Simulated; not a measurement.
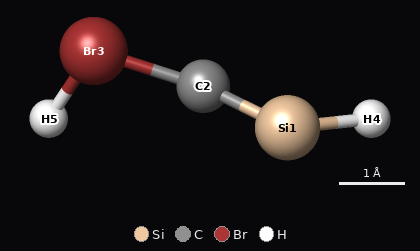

Figure 1. The input geometry (ball-and-stick view, seen at a tilt; atoms are numbered from 1 in the order of the input). Bond lengths as drawn: Br–C 1.79 Å, Br–H 1.47 Å, C–Si 1.66 Å and H–Si 1.49 Å.

# Run report: CH2BrSi (charge +1), single-point calculation

The run: single-point calculation of CH2BrSi, charge +1. Method and program: RHF-CCSD(T), frozen core/def2-TZVPP.

The geometry comes from this level: PBE0-D4/def2-TZVP.

**Input**
```yaml
crystal:
  periodic: [false, false, false]
  atoms:
    - {symbol: Si, position_ang: [-0.032493, 0.963061, -1.175260]}
    - {symbol: C, position_ang: [-0.230334, -0.015264, 0.150011]}
    - {symbol: Br, position_ang: [0.084338, -0.363991, 1.879624]}
    - {symbol: H, position_ang: [-0.954233, 0.708928, -2.312334]}
    - {symbol: H, position_ang: [1.048413, -1.466343, 1.826842]}
basis:
  gaussian: {orbitals: def2-TZVPP}
total_charge: 1
correlation: {method: ccsd_t}
```

Run as:
```bash
dft run in.yaml --threads 2 --pin off --events-out ev --progress --plain --max-ram 4352MiB
```

**Output**
```
Functional definition: HF
  name "HF"
  cite "Fock, Z. Phys. 61, 126 (1930) doi:10.1007/BF01340294"
  parent pbe
  exchange = exact_x
  correlation = 0
922 factors; integrals over basis functions are off by at most 9.3e-4 eV
mean field evaluation 1: about -78904.6149 eV, gradient 4.5e1 eV
mean field evaluation 2: about -78904.8580 eV, gradient 4.5e1 eV
mean field evaluation 4: about -78910.2373 eV, gradient 5.0e0 eV
mean field evaluation 8: about -78910.4447 eV, gradient 1.2e0 eV
mean field evaluation 16: about -78910.4865 eV, gradient 1.6e-6 eV
mean field evaluation 32: about -78897.4964 eV, gradient 1.6e1 eV
mean field evaluation 64: about -78905.3476 eV, gradient 3.4e-1 eV
mean field -78910.48652794 eV, -2899.9068924531 hartree, gradient 3.4e-6 eV, S^2 0.000000; 1 other end points of the search recorded, 0 dependent functions left out; unrestricted orbitals would lower it
15 core orbitals not correlated: weight in the atoms' cores, before any rotation towards them, 1.000 or more for the frozen orbitals, at most 0.000 for the correlated occupied ones
reference -78910.48652794 eV, -2899.9068924531 hartree; 13, 13 occupied and 121, 121 virtual orbitals, 922 factors
second order -14.85816361 eV of doubles, -0.00000000 eV of singles
cycle   1  -14.81928127 eV  change    3.9e-2 eV  update   1.4e-1
cycle   2  -15.39165280 eV  change   -5.7e-1 eV  update   5.3e-2
cycle   3  -15.58262042 eV  change   -1.9e-1 eV  update   3.8e-2
cycle   4  -15.56537846 eV  change    1.7e-2 eV  update   1.7e-2
cycle   5  -15.56564065 eV  change   -2.6e-4 eV  update   9.1e-3
cycle   6  -15.57117966 eV  change   -5.5e-3 eV  update   3.3e-3
cycle   7  -15.56959730 eV  change    1.6e-3 eV  update   1.4e-3
cycle   8  -15.57036593 eV  change   -7.7e-4 eV  update   5.5e-4
cycle   9  -15.57043572 eV  change   -7.0e-5 eV  update   2.0e-4
cycle  10  -15.57024101 eV  change    1.9e-4 eV  update   1.1e-4
cycle  11  -15.57032707 eV  change   -8.6e-5 eV  update   6.8e-5
cycle  12  -15.57032467 eV  change    2.4e-6 eV  update   3.8e-5
cycle  13  -15.57034530 eV  change   -2.1e-5 eV  update   1.8e-5
```

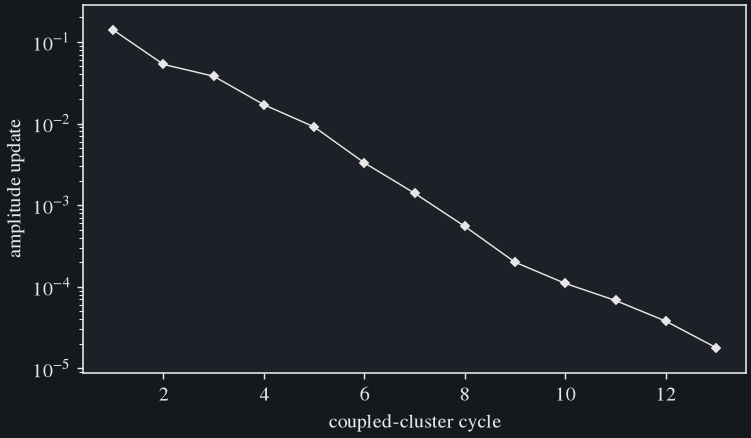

Figure 2. Convergence of the coupled-cluster equations: amplitude update against the coupled-cluster cycle. The residual falls at every step.

```
perturbative correction -0.85406711 eV, -0.0313863875 hartree
Total energy: -78926.91094036 eV, -2900.5104784765 hartree
```

**Summary**

- outcome: converged
- total energy: −78926.9109 eV
- mean-field energy: −78910.4865 eV
- CCSD correlation: −15.5703 eV
- (T) correction: −0.8541 eV
- T1 diagnostic: 0.031
- SCF solution under orbital rotations: stable within restricted orbitals
- hardware: 2 threads of Arm Neoverse V1, 23 GiB of memory available, shared host
- wall time: 29 s (CPU time 56 s)
- peak memory: 0.91 GiB
